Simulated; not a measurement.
Molecular dynamics of MoSCl3F

- system: MoSCl3F
- method: UKS revPBE-d3bjatm/def2-SVP

The geometry comes from this level: PBE0-D4/def2-TZVP.

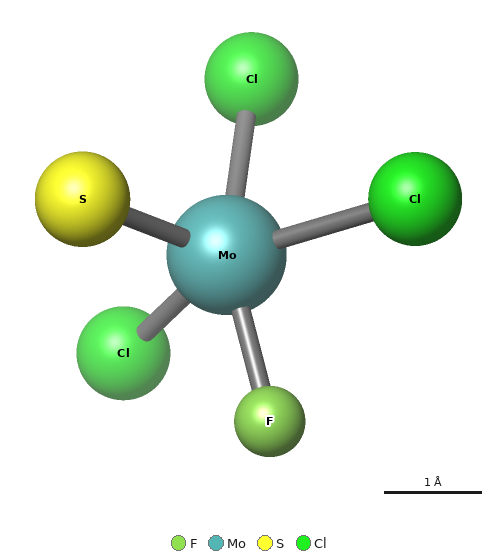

Fig. 1: The starting structure (ball-and-stick view, seen at a tilt). Sticks mark near contacts.

Summary:

| quantity | value |
| --- | --- |
| outcome | finished |
| mean temperature over the second half | 622 K |
| trajectory | 20 steps, 10 fs |
| ensemble | nve |
| temperature in the input | 700 K |
| time step | 0.5 fs |
| potential energy (last step) | −52957.1342 eV |
| mean-field energy (last step) | −52956.4142 eV |
| dispersion energy (last step) | −0.7199 eV |
| SCF solution under orbital rotations (last step) | stable |
| largest force (length of the vector) (last step) | 2.495 eV/Å |
| dipole moment (last step) | 1.29 D |
| hardware | 4 threads of Intel Xeon, 31 GiB of memory available, shared host |
| wall time | 31 s (CPU time 1.9 min) |
| peak memory | 0.5 GiB |

Remarks:

So short a trajectory is not equilibrated.

Input:
```yaml
crystal:
  periodic: [false, false, false]
  atoms:
    - {symbol: F, position_ang: [-1.644166, -0.523362, 0.759414]}
    - {symbol: Mo, position_ang: [-0.012763, -0.038921, 0.039113]}
    - {symbol: S, position_ang: [1.391337, -0.760106, 1.357177]}
    - {symbol: Cl, position_ang: [-0.396281, -1.733143, -1.424324]}
    - {symbol: Cl, position_ang: [1.242276, 0.952439, -1.568501]}
    - {symbol: Cl, position_ang: [-0.538303, 2.038994, 0.790922]}
basis:
  gaussian: {orbitals: def2-SVP}
magnetization: {spin_polarized: true, initial_magnetization: 0}
hamiltonian: {xc: {name: revPBE}, dispersion: d3bjatm}
md: {timestep: 0.5 fs, n_steps: 20, ensemble: nve, temperature: 700, initial_velocities: maxwell_boltzmann, seed: 630}
```

Launch command:
```bash
dft run in.yaml --threads 4 --pin off --events-out ev --progress --plain --max-ram 11315MiB
```

Output:
```
Functional definition: revPBE
  name "revPBE"
  cite "Zhang & Yang, Phys. Rev. Lett. 80, 890 (1998) doi:10.1103/PhysRevLett.80.890"
  cite "Perdew, Burke & Ernzerhof, Phys. Rev. Lett. 77, 3865 (1996) doi:10.1103/PhysRevLett.77.3865"
  parameter kappa = 1.245
  parameter beta = 0.06672455060314922
  exchange = pbe_x(kappa = kappa, mu = beta*pi^2/3)
  correlation = pbe_c(beta = beta)
1241 factors; their error is unknown
mean field evaluation 1: about -52954.2411 eV, gradient 2.5e1 eV
mean field evaluation 2: about -52848.5691 eV, gradient 1.7e2 eV
mean field evaluation 4: about -52951.5677 eV, gradient 3.3e1 eV
mean field evaluation 8: about -52956.5576 eV, gradient 4.6e-1 eV
mean field evaluation 16: about -52956.4842 eV, gradient 1.2e-3 eV
mean field -52956.48416732 eV, -1946.1148979550 hartree, gradient 1.9e-5 eV, S^2 0.000000; 0 other end points of the search recorded, 0 dependent functions left out
the calculation of the forces begins
reference -52956.48425451 eV, -1946.1149011588 hartree; 45, 45 occupied and 72, 72 virtual orbitals, 1241 factors
md step     0: t =     0.00 fs  T =   700.0 K  F+E_penalty+E_count = -52957.20838621 eV  E_kin = 0.361928 eV  conserved = -52956.84645821 eV  (36 SCF iters)
these checks for a lower state are left out or cut short: starts, cluster_reference, orbital_swaps, neighbouring_geometries, increment
1241 factors; their error is unknown
mean field -52956.48542295 eV, -1946.1149440983 hartree, gradient 1.9e-5 eV, S^2 0.000000; 0 other end points of the search recorded, 0 dependent functions left out
[... from here on the field's lines of each further geometry are left out, up to the last ...]
md step     1: t =     0.50 fs  T =   702.5 K  F+E_penalty+E_count = -52957.20967641 eV  E_kin = 0.363216 eV  conserved = -52956.84646034 eV  (38 SCF iters, 3 dispersion substeps)
md step     2: t =     1.00 fs  T =   704.0 K  F+E_penalty+E_count = -52957.21046461 eV  E_kin = 0.364002 eV  conserved = -52956.84646216 eV  (39 SCF iters, 3 dispersion substeps)
md step     3: t =     1.50 fs  T =   704.5 K  F+E_penalty+E_count = -52957.21072161 eV  E_kin = 0.364258 eV  conserved = -52956.84646368 eV  (38 SCF iters, 3 dispersion substeps)
md step     4: t =     2.00 fs  T =   703.9 K  F+E_penalty+E_count = -52957.21042312 eV  E_kin = 0.363958 eV  conserved = -52956.84646476 eV  (38 SCF iters, 3 dispersion substeps)
md step     5: t =     2.50 fs  T =   702.2 K  F+E_penalty+E_count = -52957.20955057 eV  E_kin = 0.363085 eV  conserved = -52956.84646546 eV  (39 SCF iters, 3 dispersion substeps)
md step     6: t =     3.00 fs  T =   699.4 K  F+E_penalty+E_count = -52957.20809127 eV  E_kin = 0.361625 eV  conserved = -52956.84646582 eV  (39 SCF iters, 3 dispersion substeps)
md step     7: t =     3.50 fs  T =   695.4 K  F+E_penalty+E_count = -52957.20603873 eV  E_kin = 0.359573 eV  conserved = -52956.84646574 eV  (39 SCF iters, 3 dispersion substeps)
md step     8: t =     4.00 fs  T =   690.3 K  F+E_penalty+E_count = -52957.20339322 eV  E_kin = 0.356928 eV  conserved = -52956.84646541 eV  (39 SCF iters, 3 dispersion substeps)
md step     9: t =     4.50 fs  T =   684.1 K  F+E_penalty+E_count = -52957.20016125 eV  E_kin = 0.353697 eV  conserved = -52956.84646464 eV  (39 SCF iters, 3 dispersion substeps)
md step    10: t =     5.00 fs  T =   676.7 K  F+E_penalty+E_count = -52957.19635611 eV  E_kin = 0.349893 eV  conserved = -52956.84646332 eV  (38 SCF iters, 3 dispersion substeps)
md step    11: t =     5.50 fs  T =   668.3 K  F+E_penalty+E_count = -52957.19199789 eV  E_kin = 0.345536 eV  conserved = -52956.84646158 eV  (39 SCF iters, 3 dispersion substeps)
md step    12: t =     6.00 fs  T =   658.9 K  F+E_penalty+E_count = -52957.18711344 eV  E_kin = 0.340654 eV  conserved = -52956.84645993 eV  (39 SCF iters, 3 dispersion substeps)
md step    13: t =     6.50 fs  T =   648.5 K  F+E_penalty+E_count = -52957.18173438 eV  E_kin = 0.335277 eV  conserved = -52956.84645743 eV  (39 SCF iters, 3 dispersion substeps)
md step    14: t =     7.00 fs  T =   637.2 K  F+E_penalty+E_count = -52957.17589952 eV  E_kin = 0.329445 eV  conserved = -52956.84645463 eV  (39 SCF iters, 3 dispersion substeps)
md step    15: t =     7.50 fs  T =   625.1 K  F+E_penalty+E_count = -52957.16965250 eV  E_kin = 0.323201 eV  conserved = -52956.84645151 eV  (39 SCF iters, 3 dispersion substeps)
md step    16: t =     8.00 fs  T =   612.3 K  F+E_penalty+E_count = -52957.16304178 eV  E_kin = 0.316594 eV  conserved = -52956.84644809 eV  (39 SCF iters, 3 dispersion substeps)
md step    17: t =     8.50 fs  T =   598.9 K  F+E_penalty+E_count = -52957.15612017 eV  E_kin = 0.309676 eV  conserved = -52956.84644450 eV  (39 SCF iters, 3 dispersion substeps)
md step    18: t =     9.00 fs  T =   585.1 K  F+E_penalty+E_count = -52957.14894396 eV  E_kin = 0.302503 eV  conserved = -52956.84644071 eV  (37 SCF iters, 3 dispersion substeps)
md step    19: t =     9.50 fs  T =   570.8 K  F+E_penalty+E_count = -52957.14157240 eV  E_kin = 0.295136 eV  conserved = -52956.84643676 eV  (39 SCF iters, 3 dispersion substeps)
the calculation of the forces begins
reference -52956.41421520 eV, -1946.1123272618 hartree; 45, 45 occupied and 72, 72 virtual orbitals, 1241 factors
1241 factors; their error is unknown
mean field evaluation 192: about -52956.4394 eV, gradient 2.9e0 eV
mean field -52956.41412822 eV, -1946.1123240652 hartree, gradient 1.9e-5 eV, S^2 0.000000; 1 other end points of the search recorded, 0 dependent functions left out
the calculation of the forces begins
reference -52956.41421520 eV, -1946.1123272618 hartree; 45, 45 occupied and 72, 72 virtual orbitals, 1241 factors
md step    20: t =    10.00 fs  T =   556.3 K  F+E_penalty+E_count = -52957.13406716 eV  E_kin = 0.287634 eV  conserved = -52956.84643290 eV  (37 SCF iters, 3 dispersion substeps)
```

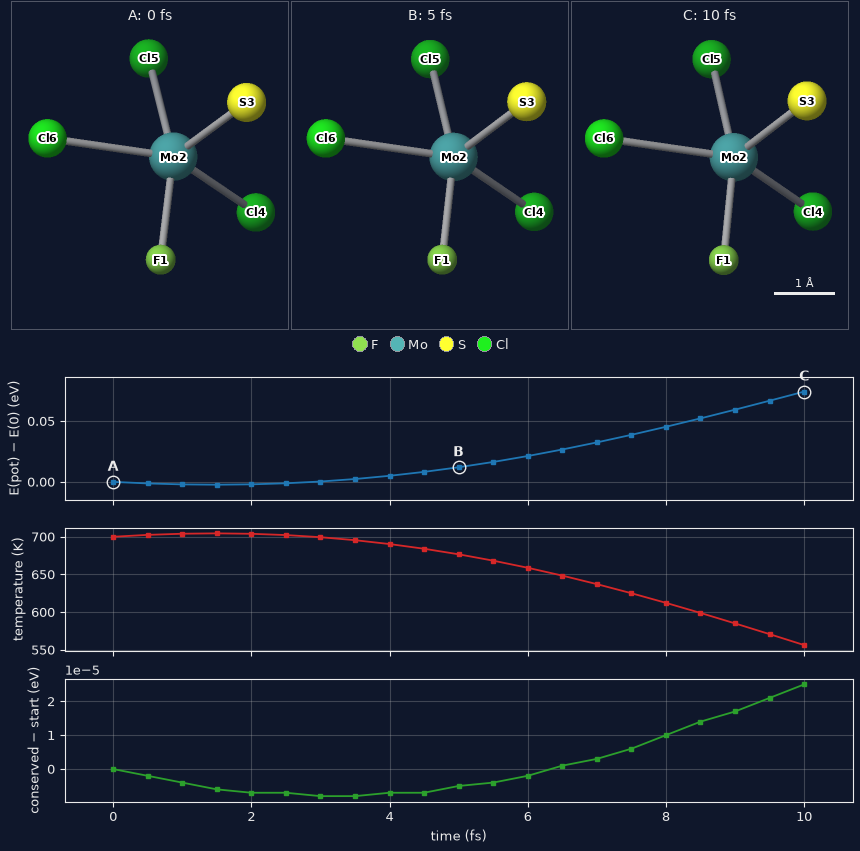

Fig. 2: Frames of the molecular dynamics (ball-and-stick, seen at a tilt) above the curves, on which the letters mark them. The trajectory kept here has 21 frames over 10 fs. The temperature starts at 700 K, ranges from 556 to 705 K and averages 622 K over the second half. The potential energy ends 0.074 eV above its first value. The conserved quantity stays within 3.3e-05 eV. After an unweighted best fit of the last frame on the first, the root-mean-square displacement is 0.05 Å.

```
Total energy: -52957.13415414 eV, -1946.1387845300 hartree
Atom 0 at    -1.624509    -0.570870     0.825714 Å, force    -0.213084     0.032916     0.004216 eV/Å
Atom 1 at    -0.019050    -0.053267     0.008541 Å, force    -0.058299     0.673124     2.401514 eV/Å
Atom 2 at     1.422673    -0.753565     1.389347 Å, force    -0.245899     0.051312    -0.320782 eV/Å
Atom 3 at    -0.402682    -1.681132    -1.440159 Å, force    -0.354737    -1.319134    -0.949982 eV/Å
Atom 4 at     1.250899     0.905947    -1.539726 Å, force     0.851568     0.826514    -1.000378 eV/Å
Atom 5 at    -0.562383     2.091848     0.796103 Å, force     0.020450    -0.264731    -0.134587 eV/Å
Dipole moment:     0.231321    -0.117016    -0.071412 e Å
```

Trajectory as extended XYZ (Å, eV, eV/Å), 21 frames, from step=0 to step=20:
```
6
Properties=species:S:1:pos:R:3:forces:R:3 step=0 time_fs=0.0 energy=-52957.20839 temperature=700.0
F    -1.6442   -0.5234    0.7594   -0.7127  -0.2548   0.3883
Mo   -0.0128   -0.0389    0.0391   -0.4540   0.3326  -0.5953
S     1.3913   -0.7601    1.3572    0.9307  -0.4852   0.8859
Cl   -0.3963   -1.7331   -1.4243   -0.0820  -0.5887  -0.4654
Cl    1.2423    0.9524   -1.5685    0.4480   0.3089  -0.4974
Cl   -0.5383    2.0390    0.7909   -0.1301   0.6872   0.2839
6
Properties=species:S:1:pos:R:3:forces:R:3 step=1 time_fs=0.5 energy=-52957.20968 temperature=702.5
F    -1.6425   -0.5255    0.7624   -0.7083  -0.2458   0.3800
Mo   -0.0130   -0.0398    0.0375   -0.4246   0.3632  -0.4457
S     1.3925   -0.7596    1.3585    0.8785  -0.4601   0.8319
Cl   -0.3965   -1.7300   -1.4247   -0.0966  -0.6337  -0.4967
Cl    1.2423    0.9498   -1.5666    0.4736   0.3399  -0.5312
Cl   -0.5395    2.0414    0.7911   -0.1226   0.6365   0.2616
6
Properties=species:S:1:pos:R:3:forces:R:3 step=2 time_fs=1.0 energy=-52957.21046 temperature=704.0
F    -1.6408   -0.5277    0.7654   -0.7010  -0.2360   0.3703
Mo   -0.0133   -0.0406    0.0358   -0.3956   0.3921  -0.2930
S     1.3938   -0.7591    1.3598    0.8240  -0.4340   0.7758
Cl   -0.3967   -1.7268   -1.4251   -0.1113  -0.6784  -0.5279
Cl    1.2424    0.9471   -1.5647    0.4991   0.3707  -0.5645
Cl   -0.5406    2.0439    0.7913   -0.1151   0.5856   0.2392
6
Properties=species:S:1:pos:R:3:forces:R:3 step=3 time_fs=1.5 energy=-52957.21072 temperature=704.5
F    -1.6393   -0.5300    0.7685   -0.6909  -0.2254   0.3591
Mo   -0.0135   -0.0414    0.0341   -0.3673   0.4192  -0.1377
S     1.3951   -0.7586    1.3612    0.7676  -0.4071   0.7178
Cl   -0.3969   -1.7238   -1.4255   -0.1262  -0.7228  -0.5587
Cl    1.2425    0.9445   -1.5629    0.5243   0.4013  -0.5973
Cl   -0.5418    2.0464    0.7915   -0.1075   0.5348   0.2168
6
Properties=species:S:1:pos:R:3:forces:R:3 step=4 time_fs=2.0 energy=-52957.21042 temperature=703.9
F    -1.6379   -0.5322    0.7716   -0.6780  -0.2140   0.3465
Mo   -0.0138   -0.0422    0.0325   -0.3397   0.4447   0.0196
S     1.3965   -0.7582    1.3626    0.7095  -0.3795   0.6581
Cl   -0.3971   -1.7207   -1.4260   -0.1410  -0.7669  -0.5892
Cl    1.2426    0.9420   -1.5611    0.5492   0.4317  -0.6296
Cl   -0.5430    2.0489    0.7917   -0.0999   0.4840   0.1945
6
Properties=species:S:1:pos:R:3:forces:R:3 step=5 time_fs=2.5 energy=-52957.20955 temperature=702.2
F    -1.6365   -0.5345    0.7747   -0.6625  -0.2018   0.3326
Mo   -0.0141   -0.0430    0.0308   -0.3131   0.4685   0.1785
S     1.3979   -0.7577    1.3641    0.6501  -0.3515   0.5971
Cl   -0.3974   -1.7177   -1.4265   -0.1559  -0.8104  -0.6192
Cl    1.2428    0.9394   -1.5594    0.5738   0.4618  -0.6612
Cl   -0.5442    2.0515    0.7920   -0.0923   0.4333   0.1722
6
Properties=species:S:1:pos:R:3:forces:R:3 step=6 time_fs=3.0 energy=-52957.20809 temperature=699.4
F    -1.6352   -0.5368    0.7779   -0.6444  -0.1889   0.3174
Mo   -0.0144   -0.0438    0.0291   -0.2875   0.4908   0.3384
S     1.3994   -0.7574    1.3657    0.5895  -0.3230   0.5350
Cl   -0.3976   -1.7148   -1.4270   -0.1708  -0.8532  -0.6486
Cl    1.2430    0.9369   -1.5577    0.5979   0.4915  -0.6921
Cl   -0.5453    2.0541    0.7922   -0.0847   0.3829   0.1499
6
Properties=species:S:1:pos:R:3:forces:R:3 step=7 time_fs=3.5 energy=-52957.20604 temperature=695.4
F    -1.6340   -0.5392    0.7811   -0.6239  -0.1754   0.3008
Mo   -0.0147   -0.0446    0.0275   -0.2630   0.5116   0.4988
S     1.4009   -0.7570    1.3673    0.5281  -0.2944   0.4721
Cl   -0.3979   -1.7119   -1.4276   -0.1857  -0.8953  -0.6775
Cl    1.2432    0.9344   -1.5560    0.6215   0.5208  -0.7222
Cl   -0.5465    2.0568    0.7925   -0.0771   0.3328   0.1278
6
Properties=species:S:1:pos:R:3:forces:R:3 step=8 time_fs=4.0 energy=-52957.20339 temperature=690.3
F    -1.6329   -0.5415    0.7844   -0.6012  -0.1613   0.2831
Mo   -0.0150   -0.0453    0.0258   -0.2397   0.5310   0.6592
S     1.4025   -0.7567    1.3689    0.4661  -0.2656   0.4086
Cl   -0.3981   -1.7091   -1.4283   -0.2004  -0.9365  -0.7055
Cl    1.2435    0.9319   -1.5544    0.6446   0.5495  -0.7513
Cl   -0.5477    2.0594    0.7927   -0.0694   0.2830   0.1059
6
Properties=species:S:1:pos:R:3:forces:R:3 step=9 time_fs=4.5 energy=-52957.20016 temperature=684.1
F    -1.6319   -0.5439    0.7877   -0.5764  -0.1467   0.2643
Mo   -0.0153   -0.0461    0.0242   -0.2177   0.5490   0.8191
S     1.4041   -0.7563    1.3705    0.4038  -0.2369   0.3448
Cl   -0.3984   -1.7064   -1.4289   -0.2150  -0.9768  -0.7328
Cl    1.2439    0.9295   -1.5529    0.6671   0.5776  -0.7795
Cl   -0.5489    2.0621    0.7930   -0.0618   0.2337   0.0842
6
Properties=species:S:1:pos:R:3:forces:R:3 step=10 time_fs=5.0 energy=-52957.19636 temperature=676.7
F    -1.6309   -0.5463    0.7911   -0.5496  -0.1316   0.2443
Mo   -0.0156   -0.0468    0.0226   -0.1970   0.5657   0.9779
S     1.4057   -0.7560    1.3722    0.3414  -0.2083   0.2808
Cl   -0.3987   -1.7037   -1.4297   -0.2295  -1.0159  -0.7591
Cl    1.2443    0.9272   -1.5514    0.6889   0.6051  -0.8066
Cl   -0.5502    2.0648    0.7933   -0.0542   0.1849   0.0627
6
Properties=species:S:1:pos:R:3:forces:R:3 step=11 time_fs=5.5 energy=-52957.19200 temperature=668.3
F    -1.6300   -0.5487    0.7944   -0.5211  -0.1160   0.2234
Mo   -0.0160   -0.0475    0.0210   -0.1776   0.5812   1.1351
S     1.4074   -0.7558    1.3739    0.2791  -0.1799   0.2170
Cl   -0.3990   -1.7011   -1.4305   -0.2437  -1.0538  -0.7844
Cl    1.2447    0.9248   -1.5500    0.7099   0.6318  -0.8325
Cl   -0.5514    2.0675    0.7936   -0.0466   0.1367   0.0414
6
Properties=species:S:1:pos:R:3:forces:R:3 step=12 time_fs=6.0 energy=-52957.18711 temperature=658.9
F    -1.6292   -0.5511    0.7978   -0.4909  -0.1001   0.2015
Mo   -0.0163   -0.0482    0.0195   -0.1596   0.5956   1.2902
S     1.4090   -0.7555    1.3756    0.2171  -0.1519   0.1536
Cl   -0.3993   -1.6986   -1.4313   -0.2577  -1.0904  -0.8086
Cl    1.2452    0.9225   -1.5486    0.7300   0.6577  -0.8572
Cl   -0.5526    2.0702    0.7939   -0.0390   0.0891   0.0204
6
Properties=species:S:1:pos:R:3:forces:R:3 step=13 time_fs=6.5 energy=-52957.18173 temperature=648.5
F    -1.6285   -0.5536    0.8013   -0.4593  -0.0840   0.1788
Mo   -0.0166   -0.0489    0.0180   -0.1428   0.6088   1.4428
S     1.4107   -0.7552    1.3773    0.1557  -0.1243   0.0906
Cl   -0.3997   -1.6961   -1.4322   -0.2713  -1.1254  -0.8315
Cl    1.2457    0.9203   -1.5473    0.7492   0.6827  -0.8805
Cl   -0.5538    2.0729    0.7942   -0.0314   0.0422  -0.0002
6
Properties=species:S:1:pos:R:3:forces:R:3 step=14 time_fs=7.0 energy=-52957.17590 temperature=637.2
F    -1.6278   -0.5560    0.8047   -0.4265  -0.0675   0.1554
Mo   -0.0170   -0.0496    0.0165   -0.1274   0.6209   1.5923
S     1.4124   -0.7550    1.3791    0.0950  -0.0972   0.0284
Cl   -0.4001   -1.6937   -1.4332   -0.2846  -1.1589  -0.8531
Cl    1.2463    0.9181   -1.5460    0.7674   0.7067  -0.9025
Cl   -0.5550    2.0756    0.7944   -0.0239  -0.0041  -0.0206
6
Properties=species:S:1:pos:R:3:forces:R:3 step=15 time_fs=7.5 energy=-52957.16965 temperature=625.1
F    -1.6271   -0.5585    0.8082   -0.3926  -0.0509   0.1313
Mo   -0.0173   -0.0502    0.0150   -0.1131   0.6320   1.7384
S     1.4142   -0.7547    1.3808    0.0351  -0.0706  -0.0329
Cl   -0.4004   -1.6914   -1.4342   -0.2975  -1.1906  -0.8733
Cl    1.2469    0.9159   -1.5448    0.7846   0.7297  -0.9229
Cl   -0.5563    2.0784    0.7947   -0.0164  -0.0496  -0.0406
6
Properties=species:S:1:pos:R:3:forces:R:3 step=16 time_fs=8.0 energy=-52957.16304 temperature=612.3
F    -1.6265   -0.5610    0.8117   -0.3578  -0.0342   0.1067
Mo   -0.0177   -0.0509    0.0136   -0.1001   0.6421   1.8805
S     1.4159   -0.7545    1.3825   -0.0237  -0.0447  -0.0932
Cl   -0.4008   -1.6892   -1.4353   -0.3100  -1.2204  -0.8920
Cl    1.2476    0.9138   -1.5436    0.8006   0.7515  -0.9418
Cl   -0.5575    2.0811    0.7950   -0.0090  -0.0943  -0.0602
6
Properties=species:S:1:pos:R:3:forces:R:3 step=17 time_fs=8.5 energy=-52957.15612 temperature=598.9
F    -1.6259   -0.5634    0.8152   -0.3223  -0.0174   0.0816
Mo   -0.0180   -0.0515    0.0123   -0.0881   0.6512   2.0183
S     1.4176   -0.7543    1.3843   -0.0813  -0.0195  -0.1522
Cl   -0.4013   -1.6870   -1.4364   -0.3220  -1.2483  -0.9091
Cl    1.2483    0.9118   -1.5426    0.8153   0.7722  -0.9591
Cl   -0.5587    2.0838    0.7953   -0.0015  -0.1382  -0.0794
6
Properties=species:S:1:pos:R:3:forces:R:3 step=18 time_fs=9.0 energy=-52957.14894 temperature=585.1
F    -1.6254   -0.5659    0.8187   -0.2862  -0.0006   0.0560
Mo   -0.0183   -0.0521    0.0110   -0.0773   0.6594   2.1513
S     1.4193   -0.7540    1.3860   -0.1376   0.0049  -0.2099
Cl   -0.4017   -1.6850   -1.4376   -0.3335  -1.2741  -0.9246
Cl    1.2491    0.9098   -1.5415    0.8288   0.7916  -0.9746
Cl   -0.5599    2.0865    0.7956    0.0058  -0.1812  -0.0982
6
Properties=species:S:1:pos:R:3:forces:R:3 step=19 time_fs=9.5 energy=-52957.14157 temperature=570.8
F    -1.6250   -0.5684    0.8222   -0.2498   0.0162   0.0302
Mo   -0.0187   -0.0527    0.0097   -0.0673   0.6667   2.2791
S     1.4210   -0.7538    1.3877   -0.1925   0.0285  -0.2661
Cl   -0.4022   -1.6830   -1.4388   -0.3444  -1.2978  -0.9382
Cl    1.2500    0.9078   -1.5406    0.8409   0.8098  -0.9884
Cl   -0.5612    2.0892    0.7958    0.0132  -0.2234  -0.1166
6
Properties=species:S:1:pos:R:3:forces:R:3 step=20 time_fs=10.0 energy=-52957.13407 temperature=556.3
F    -1.6245   -0.5709    0.8257   -0.2131   0.0329   0.0042
Mo   -0.0191   -0.0533    0.0085   -0.0583   0.6731   2.4015
S     1.4227   -0.7536    1.3893   -0.2459   0.0513  -0.3208
Cl   -0.4027   -1.6811   -1.4402   -0.3547  -1.3191  -0.9500
Cl    1.2509    0.9059   -1.5397    0.8516   0.8265  -1.0004
Cl   -0.5624    2.0918    0.7961    0.0204  -0.2647  -0.1346
```
